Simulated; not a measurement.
# Geometry relaxation, with input and output: Sn8H (part 1 of 2)

Sn8H (I-4m2, 9 atoms in the cell), computed with DFT PBE, scalar-relativistic, plane waves, PAW, no spin polarisation.

The structure derives from an entry of the Crystallography Open Database. It belongs to a series of runs on one base structure; here: 1 H put on empty site 2 of 8 host cells, relaxed.

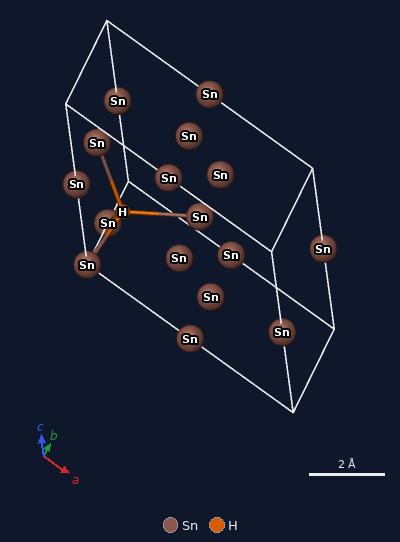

**Figure 1.** The starting structure (ball-and-stick view of the cell of the calculation, seen at an oblique angle).

The input
```yaml
crystal:
  lattice:
    - [-3.3503794922, 3.3503794922, 4.9956806595]
    - [3.3503794922, -3.3503794922, 4.9956806595]
    - [3.3503794922, 3.3503794922, -4.9956806595]
  atoms:
    - { symbol: Sn, position: [0.0, 0.0, 0.0] }
    - { symbol: Sn, position: [0.0, 0.0, 0.5] }
    - { symbol: Sn, position: [0.0, 0.5, 0.0] }
    - { symbol: Sn, position: [0.0, 0.5, 0.5] }
    - { symbol: Sn, position: [0.5, 0.0, 0.0] }
    - { symbol: Sn, position: [0.5, 0.0, 0.5] }
    - { symbol: Sn, position: [0.5, 0.5, 0.0] }
    - { symbol: Sn, position: [0.5, 0.5, 0.5] }
    - { symbol: H, position: [0.125, 0.375, 0.25] }
basis:
  ecutwfc: 420
kpoints:
  mp_grid: { grid: [4, 4, 4] }
hamiltonian:
  xc: pbe
scf:
  occupations: { method: gaussian, width: 0.1 }
output:
  forces: true
  stress: true
  eigenvalues: true
relax:
  adjacent_minimum: "off"
  f_tol: 0.0325
  max_steps: 70
  cell: { stress_tol: 0.24 }
```

Machine: 2 threads of Arm Neoverse V1, 24 GiB of memory available, shared host.

Run as:
```bash
dft run input.yaml --threads 2 --pin off --max-ram 5120MiB --backend cpu --events-out ev --progress --plain --runs-dir out
```

Output
```
Engine: dft, aarch64-unknown-linux-gnu
Pseudopotentials: kind: paw
Pseudopotential: Sn, paw, valence charge 14, recommended cutoff 420 eV (normal), Sn.paw
Pseudopotential: H, paw, valence charge 1, recommended cutoff 420 eV (normal), H.paw
Functional definition: PBE
  parameter kappa = 0.804
  parameter beta = 0.06672455060314922
  exchange = pbe_x(kappa = kappa, mu = beta*pi^2/3)
  correlation = pbe_c(beta = beta)
Crystal: 9 atoms, lattice volume = 224.307 Å³
Basis set: ecut = 420 eV, 4393 PW (Γ), exchange–correlation on 96×96×96 points (8 copies of the dense FFT grid, shifted against one another)
Bands: 68, of which v1, the nominal top of the filled ones, is band 57 counted from 1 (56 counted from 0)
Symmetry: 8 space group operations
Space group: I-4m2 (ITA 119), of the structure as read, at distance tolerance 6.1e-5 Å
k-points: 13 of 64 (time reversal used)
Non-local potential: Sn, projectors of the file, l = 0: 2, l = 1: 2, l = 2: 2, l = 3: 2
Non-local potential: H, projectors of the file, l = 0: 2, l = 1: 1
PAW form: soft (Blöchl's): semilocal exchange-correlation on the pseudo side does not see the compensation charge
PAW one-centre angular grid: Sn, 590 points (default); XC on 64 Gauss nodes
PAW one-centre angular grid: H, 110 points (default); XC on 64 Gauss nodes
Initial density: superposition of atomic densities (neutral atoms: chi_scale 0, normalization atom), corrected by the library's trained network
Initial wavefunctions: pseudopotential atomic-orbital guess
Functional: x = pbe(κ = 0.804, μ = 0.2195149727645171), c = pbe(β = 0.06672455060314922)
SCF iter   1: F=—  HF=-48207.958507 eV  |F-HF|=—  |Δ(HF+E_count)|=         —  Δρ=1.68e-3  dr2=1.01e-2  ethr=1.77e-3  ⟨swp⟩=7.8  Hψ=3616  notcnv=0  defer=1
preconditioner: auto → Kerker (q_TF=auto, 2.434 Å⁻¹)  [metal: Δε(μ)=0.053 eV  Ē_g=18.868 eV  σ=0.100 eV  W_gap=0.28  n_scr=58 (ndim 8)  ℏωp=26.4 eV  f_vac=0.000  D(μ)=6.53/eV (n_scr^D=58)]
SCF iter   2: F=—  HF=-48207.951770 eV  |F-HF|=—  |Δ(HF+E_count)|=   6.74e-3  Δρ=1.14e-3  dr2=4.90e-3  ethr=8.92e-6  ⟨swp⟩=2.0  Hψ=1685  notcnv=0  defer=1
SCF iter   3: F=—  HF=-48207.950898 eV  |F-HF|=—  |Δ(HF+E_count)|=   8.72e-4  Δρ=5.38e-4  dr2=1.45e-3  ethr=4.34e-6  ⟨swp⟩=3.0  Hψ=1601  notcnv=0  defer=1
SCF iter   4: F=—  HF=-48207.950647 eV  |F-HF|=—  |Δ(HF+E_count)|=   2.51e-4  Δρ=2.91e-4  dr2=1.67e-4  ethr=1.28e-6  ⟨swp⟩=2.0  Hψ=1043  notcnv=0  defer=1
SCF iter   5: F=—  HF=-48207.950572 eV  |F-HF|=—  |Δ(HF+E_count)|=   7.50e-5  Δρ=4.75e-5  dr2=5.54e-6  ethr=1.47e-7  ⟨swp⟩=2.0  Hψ=1561  notcnv=0  defer=1
SCF iter   6: F=—  HF=-48207.950552 eV  |F-HF|=—  |Δ(HF+E_count)|=   2.03e-5  Δρ=1.09e-5  dr2=4.47e-7  ethr=4.90e-9  ⟨swp⟩=2.0  Hψ=1565  notcnv=0  defer=1
SCF iter   7: F=-48207.950552 eV  HF=-48207.950552 eV  |F-HF|=3.87e-8  |Δ(HF+E_count)|=   9.30e-8  Δρ=5.96e-6  dr2=7.30e-8  ethr=8.85e-11  ⟨swp⟩=10.3  Hψ=4125  notcnv=0
SCF 1 converged in 7 iterations: F = -48207.950552 eV  dr2 = 7.30e-8
  greatest PAW one-centre occupation: 0.991 electrons in one spin orbital (limit 2), on the Sn atom at site 3 (counted from 0), in its partial waves of l = 2
relax step   1: F+E_penalty+E_count = -48207.95055200 eV  Δ(F+E_penalty+E_count) = +0.000e0 eV  max|allowed force component| = 5.820e-1 eV/Å  Δτ_max = 0.0000 Å  P = +1.690 GPa  Ω = 224.307 Å³  (7 SCF iters, dr2 threshold 1.00e-7 eV, accepted)
Crystal: 9 atoms, lattice volume = 228.701 Å³
Basis set: ecut = 420 eV, 4453 PW (Γ), exchange–correlation on 96×96×96 points (8 copies of the dense FFT grid, shifted against one another)
Initial density: handed on by an earlier stage of this run
Initial wavefunctions: those handed on with the density
iter 1 solved again at ethr=6.41e-5 eV; its pass at ethr=3.10e-3 eV (dr2=7.25e-2 eV) is discarded
SCF iter   1: F=—  HF=-48207.951259 eV  |F-HF|=—  |Δ(HF+E_count)|=         —  Δρ=5.12e-3  dr2=7.68e-2  ethr=6.41e-5  ⟨swp⟩=1.2  Hψ=5507  notcnv=0
preconditioner: auto → Kerker (q_TF=auto, 2.426 Å⁻¹)  [metal: Δε(μ)=0.047 eV  Ē_g=18.828 eV  σ=0.100 eV  W_gap=0.26  n_scr=58 (ndim 8)  ℏωp=26.1 eV  f_vac=0.000  D(μ)=5.88/eV (n_scr^D=34)]
SCF iter   2: F=—  HF=-48207.944187 eV  |F-HF|=—  |Δ(HF+E_count)|=   7.07e-3  Δρ=3.07e-3  dr2=3.38e-2  ethr=6.41e-5  ⟨swp⟩=1.2  Hψ=887  notcnv=0
SCF iter   3: F=—  HF=-48207.939568 eV  |F-HF|=—  |Δ(HF+E_count)|=   4.62e-3  Δρ=4.21e-4  dr2=9.66e-4  ethr=2.99e-5  ⟨swp⟩=2.0  Hψ=1007  notcnv=0
SCF iter   4: F=—  HF=-48207.939517 eV  |F-HF|=—  |Δ(HF+E_count)|=   5.09e-5  Δρ=1.53e-4  dr2=8.63e-5  ethr=8.55e-7  ⟨swp⟩=2.0  Hψ=1097  notcnv=0
SCF iter   5: F=—  HF=-48207.939497 eV  |F-HF|=—  |Δ(HF+E_count)|=   2.08e-5  Δρ=4.79e-5  dr2=1.47e-5  ethr=7.64e-8  ⟨swp⟩=2.2  Hψ=1226  notcnv=0
SCF iter   6: F=-48207.939495 eV  HF=-48207.939495 eV  |F-HF|=8.07e-8  |Δ(HF+E_count)|=   1.43e-6  Δρ=1.05e-5  dr2=4.45e-7  ethr=7.96e-10  ⟨swp⟩=10.8  Hψ=4488  notcnv=0
SCF 2 converged in 6 iterations: F = -48207.939495 eV  dr2 = 4.45e-7
relax step   2: F+E_penalty+E_count = -48207.93949518 eV  Δ(F+E_penalty+E_count) = +1.106e-2 eV  max|allowed force component| = 7.008e-1 eV/Å  Δτ_max = 0.1950 Å  P = +0.718 GPa  Ω = 228.701 Å³  energy of the carried Pulay correction = -1.232e-3 eV  (6 SCF iters, dr2 threshold 9.00e-7 eV, rejected (line search))
Crystal: 9 atoms, lattice volume = 233.123 Å³
Basis set: ecut = 420 eV, 4581 PW (Γ), exchange–correlation on 96×96×96 points (8 copies of the dense FFT grid, shifted against one another)
iter 1 solved again at ethr=3.64e-5 eV; its pass at ethr=3.10e-3 eV (dr2=4.11e-2 eV) is discarded
SCF iter   1: F=—  HF=-48208.129317 eV  |F-HF|=—  |Δ(HF+E_count)|=         —  Δρ=3.21e-3  dr2=4.00e-2  ethr=3.64e-5  ⟨swp⟩=1.5  Hψ=5229  notcnv=0
preconditioner: auto → Kerker (q_TF=auto, 2.418 Å⁻¹)  [metal: Δε(μ)=0.068 eV  Ē_g=18.774 eV  σ=0.100 eV  W_gap=0.37  n_scr=58 (ndim 8)  ℏωp=25.9 eV  f_vac=0.000  D(μ)=5.05/eV (n_scr^D=26)]
SCF iter   2: F=—  HF=-48208.125498 eV  |F-HF|=—  |Δ(HF+E_count)|=   3.82e-3  Δρ=2.02e-3  dr2=1.88e-2  ethr=3.54e-5  ⟨swp⟩=1.0  Hψ=884  notcnv=0
SCF iter   3: F=—  HF=-48208.122523 eV  |F-HF|=—  |Δ(HF+E_count)|=   2.98e-3  Δρ=2.67e-4  dr2=4.82e-4  ethr=1.67e-5  ⟨swp⟩=2.0  Hψ=1038  notcnv=0
SCF iter   4: F=—  HF=-48208.122476 eV  |F-HF|=—  |Δ(HF+E_count)|=   4.68e-5  Δρ=1.27e-4  dr2=8.27e-5  ethr=4.27e-7  ⟨swp⟩=2.0  Hψ=1098  notcnv=0
SCF iter   5: F=—  HF=-48208.122467 eV  |F-HF|=—  |Δ(HF+E_count)|=   8.85e-6  Δρ=2.81e-5  dr2=5.50e-6  ethr=7.32e-8  ⟨swp⟩=2.0  Hψ=1088  notcnv=0
SCF iter   6: F=—  HF=-48208.122455 eV  |F-HF|=—  |Δ(HF+E_count)|=   1.26e-5  Δρ=8.80e-6  dr2=2.89e-7  ethr=4.87e-9  ⟨swp⟩=3.0  Hψ=1655  notcnv=0
SCF iter   7: F=—  HF=-48208.122455 eV  |F-HF|=—  |Δ(HF+E_count)|=   2.66e-9  Δρ=2.75e-6  dr2=3.24e-8  ethr=2.55e-10  ⟨swp⟩=2.0  Hψ=1622  notcnv=0
SCF iter   8: F=—  HF=-48208.122455 eV  |F-HF|=—  |Δ(HF+E_count)|=   4.68e-9  Δρ=8.94e-7  dr2=2.85e-9  ethr=2.87e-11  ⟨swp⟩=2.0  Hψ=1450  notcnv=0
SCF iter   9: F=-48208.122455 eV  HF=-48208.122455 eV  |F-HF|=9.46e-11  |Δ(HF+E_count)|=  1.46e-10  Δρ=2.11e-7  dr2=1.60e-10  ethr=1.84e-12  ⟨swp⟩=6.8  Hψ=3014  notcnv=0
SCF 3 converged in 9 iterations: F = -48208.122455 eV  dr2 = 1.60e-10
  greatest PAW one-centre occupation: 0.991 electrons in one spin orbital (limit 2), on the Sn atom at site 0 (counted from 0), in its partial waves of l = 2
relax step   3: F+E_penalty+E_count = -48208.12245472 eV  Δ(F+E_penalty+E_count) = -1.719e-1 eV  max|allowed force component| = 9.393e-2 eV/Å  Δτ_max = 0.0729 Å  P = -0.610 GPa  Ω = 233.123 Å³  energy of the carried Pulay correction = -2.448e-3 eV  (9 SCF iters, accepted)
Crystal: 9 atoms, lattice volume = 228.644 Å³
Basis set: ecut = 420 eV, 4477 PW (Γ), exchange–correlation on 96×96×96 points (8 copies of the dense FFT grid, shifted against one another)
iter 1 solved again at ethr=8.22e-7 eV; its pass at ethr=3.10e-3 eV (dr2=9.29e-4 eV) is discarded
SCF iter   1: F=—  HF=-48208.137273 eV  |F-HF|=—  |Δ(HF+E_count)|=         —  Δρ=6.45e-4  dr2=9.99e-4  ethr=8.22e-7  ⟨swp⟩=2.9  Hψ=5542  notcnv=0  defer=1
preconditioner: auto → Kerker (q_TF=auto, 2.426 Å⁻¹)  [metal: Δε(μ)=0.081 eV  Ē_g=18.815 eV  σ=0.100 eV  W_gap=0.41  n_scr=58 (ndim 8)  ℏωp=26.1 eV  f_vac=0.000  D(μ)=3.89/eV (n_scr^D=14)]
SCF iter   2: F=—  HF=-48208.137208 eV  |F-HF|=—  |Δ(HF+E_count)|=   6.55e-5  Δρ=4.14e-4  dr2=4.48e-4  ethr=8.22e-7  ⟨swp⟩=1.2  Hψ=886  notcnv=0
SCF iter   3: F=—  HF=-48208.137179 eV  |F-HF|=—  |Δ(HF+E_count)|=   2.93e-5  Δρ=6.85e-5  dr2=1.99e-5  ethr=3.97e-7  ⟨swp⟩=2.0  Hψ=1091  notcnv=0
SCF iter   4: F=—  HF=-48208.137177 eV  |F-HF|=—  |Δ(HF+E_count)|=   1.11e-6  Δρ=2.20e-5  dr2=2.25e-6  ethr=1.76e-8  ⟨swp⟩=2.5  Hψ=1337  notcnv=0
SCF iter   5: F=-48208.137177 eV  HF=-48208.137177 eV  |F-HF|=5.92e-8  |Δ(HF+E_count)|=   3.49e-7  Δρ=5.11e-6  dr2=1.18e-7  ethr=7.96e-10  ⟨swp⟩=9.0  Hψ=3652  notcnv=0
SCF 4 converged in 5 iterations: F = -48208.137177 eV  dr2 = 1.18e-7
  greatest PAW one-centre occupation: 0.991 electrons in one spin orbital (limit 2), on the Sn atom at site 2 (counted from 0), in its partial waves of l = 2
relax step   4: F+E_penalty+E_count = -48208.13717700 eV  Δ(F+E_penalty+E_count) = -1.472e-2 eV  max|allowed force component| = 2.092e-2 eV/Å  Δτ_max = 0.0228 Å  P = +0.260 GPa  Ω = 228.644 Å³  energy of the carried Pulay correction = -1.216e-3 eV  (5 SCF iters, dr2 threshold 9.00e-7 eV, accepted)
Crystal: 9 atoms, lattice volume = 229.892 Å³
Basis set: ecut = 420 eV, 4549 PW (Γ), exchange–correlation on 96×96×96 points (8 copies of the dense FFT grid, shifted against one another)
iter 1 solved again at ethr=7.82e-8 eV; its pass at ethr=3.10e-3 eV (dr2=8.83e-5 eV) is discarded
SCF iter   1: F=—  HF=-48208.138139 eV  |F-HF|=—  |Δ(HF+E_count)|=         —  Δρ=1.23e-4  dr2=4.89e-5  ethr=7.82e-8  ⟨swp⟩=3.5  Hψ=4780  notcnv=0
preconditioner: auto → Kerker (q_TF=auto, 2.424 Å⁻¹)  [metal: Δε(μ)=0.080 eV  Ē_g=18.807 eV  σ=0.100 eV  W_gap=0.42  n_scr=58 (ndim 8)  ℏωp=26.0 eV  f_vac=0.000  D(μ)=3.95/eV (n_scr^D=14)]
SCF iter   2: F=—  HF=-48208.138132 eV  |F-HF|=—  |Δ(HF+E_count)|=   7.16e-6  Δρ=7.38e-5  dr2=1.85e-5  ethr=4.33e-8  ⟨swp⟩=1.8  Hψ=939  notcnv=0
SCF iter   3: F=—  HF=-48208.138129 eV  |F-HF|=—  |Δ(HF+E_count)|=   2.78e-6  Δρ=1.62e-5  dr2=1.07e-6  ethr=1.64e-8  ⟨swp⟩=2.0  Hψ=1082  notcnv=0
SCF iter   4: F=-48208.138129 eV  HF=-48208.138129 eV  |F-HF|=6.36e-8  |Δ(HF+E_count)|=   8.39e-8  Δρ=5.05e-6  dr2=1.32e-7  ethr=2.11e-10  ⟨swp⟩=7.9  Hψ=3782  notcnv=0
SCF 5 converged in 4 iterations: F = -48208.138129 eV  dr2 = 1.32e-7
relax step   5: F+E_penalty+E_count = -48208.13812929 eV  Δ(F+E_penalty+E_count) = -9.523e-4 eV  max|allowed force component| = 2.802e-3 eV/Å  Δτ_max = 0.0033 Å  P = -0.002 GPa  Ω = 229.892 Å³  energy of the carried Pulay correction = -1.562e-3 eV  (4 SCF iters, dr2 threshold 2.39e-7 eV, accepted)
Initial wavefunctions: pseudopotential atomic-orbital guess (no wavefunctions were taken with the density)
iter 1 solved again at ethr=3.32e-7 eV; its pass at ethr=3.10e-3 eV (dr2=3.75e-4 eV) is discarded
SCF iter   1: F=—  HF=-48208.139805 eV  |F-HF|=—  |Δ(HF+E_count)|=         —  Δρ=6.98e-5  dr2=1.26e-6  ethr=3.32e-7  ⟨swp⟩=3.0  Hψ=5591  notcnv=0
preconditioner: auto → Kerker (q_TF=auto, 2.424 Å⁻¹)  [metal: Δε(μ)=0.081 eV  Ē_g=18.806 eV  σ=0.100 eV  W_gap=0.42  n_scr=58 (ndim 8)  ℏωp=26.0 eV  f_vac=0.000  D(μ)=3.94/eV (n_scr^D=14)]
SCF iter   2: F=—  HF=-48208.139810 eV  |F-HF|=—  |Δ(HF+E_count)|=   5.33e-6  Δρ=3.62e-5  dr2=3.60e-7  ethr=1.11e-9  ⟨swp⟩=2.3  Hψ=1618  notcnv=0
SCF iter   3: F=—  HF=-48208.139819 eV  |F-HF|=—  |Δ(HF+E_count)|=   8.45e-6  Δρ=5.96e-6  dr2=2.88e-8  ethr=3.18e-10  ⟨swp⟩=2.0  Hψ=1102  notcnv=0
SCF iter   4: F=—  HF=-48208.139819 eV  |F-HF|=—  |Δ(HF+E_count)|=   1.46e-7  Δρ=1.02e-6  dr2=4.20e-9  ethr=2.55e-11  ⟨swp⟩=2.0  Hψ=1102  notcnv=0
SCF iter   5: F=-48208.139819 eV  HF=-48208.139819 eV  |F-HF|=1.96e-10  |Δ(HF+E_count)|=   3.99e-9  Δρ=2.64e-7  dr2=3.31e-10  ethr=1.84e-12  ⟨swp⟩=7.6  Hψ=3346  notcnv=0
SCF 6 converged in 5 iterations: F = -48208.139819 eV  dr2 = 3.31e-10
relax step   6: F+E_penalty+E_count = -48208.13981875 eV  Δ(F+E_penalty+E_count) = -1.689e-3 eV  max|allowed force component| = 2.798e-3 eV/Å  Δτ_max = 0.0000 Å  P = -0.007 GPa  Ω = 229.892 Å³  stress off target by 1.53e-2 GPa  SCF on the basis re-selected at this cell (its energy is not comparable with the rows above)  (5 SCF iters)
```

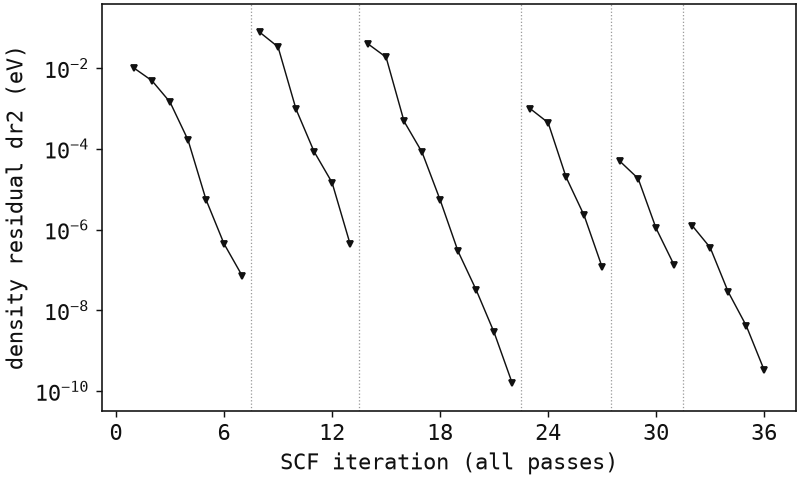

**Figure 2.** Convergence of the self-consistent field: density residual dr2 against the SCF iteration. The dotted lines part the SCF passes of the relaxation: geometry steps, rejected trials and re-solves on a re-selected basis. The 6 passes take 4 to 9 iterations each, 36 in all.

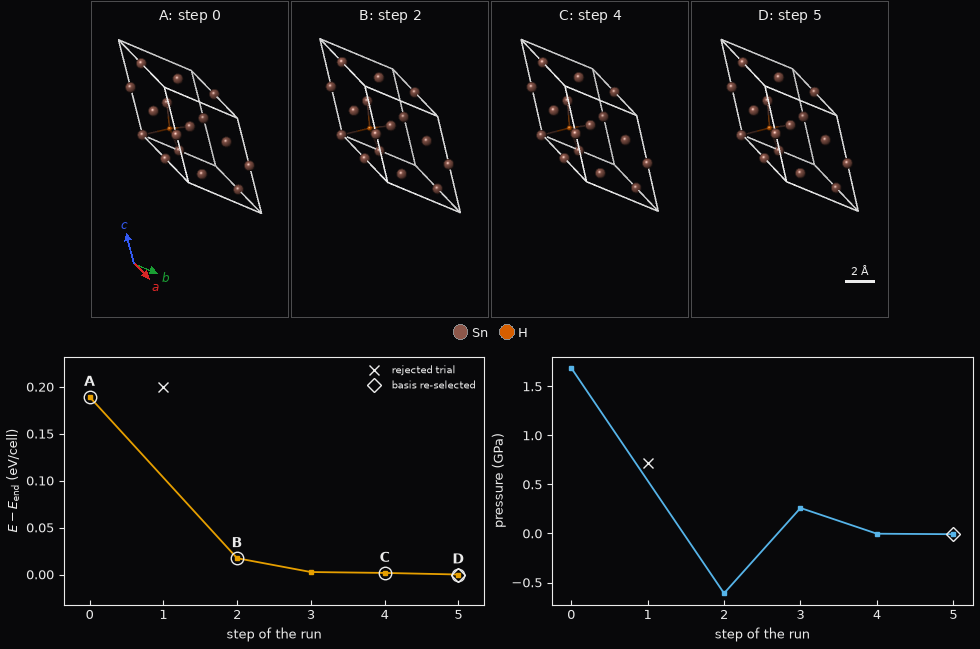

**Figure 3.** Frames of the relaxation (ball-and-stick view of the cell of the calculation, seen at an oblique angle) above the curves, on which the letters mark them (the first geometry is step 0 here and step 1 in the log).

The PBE cell relaxation behind this (9 atoms in its input) took 58 s of wall time on 2 threads of Arm Neoverse V1. The machine was shared, and the program was a development build.
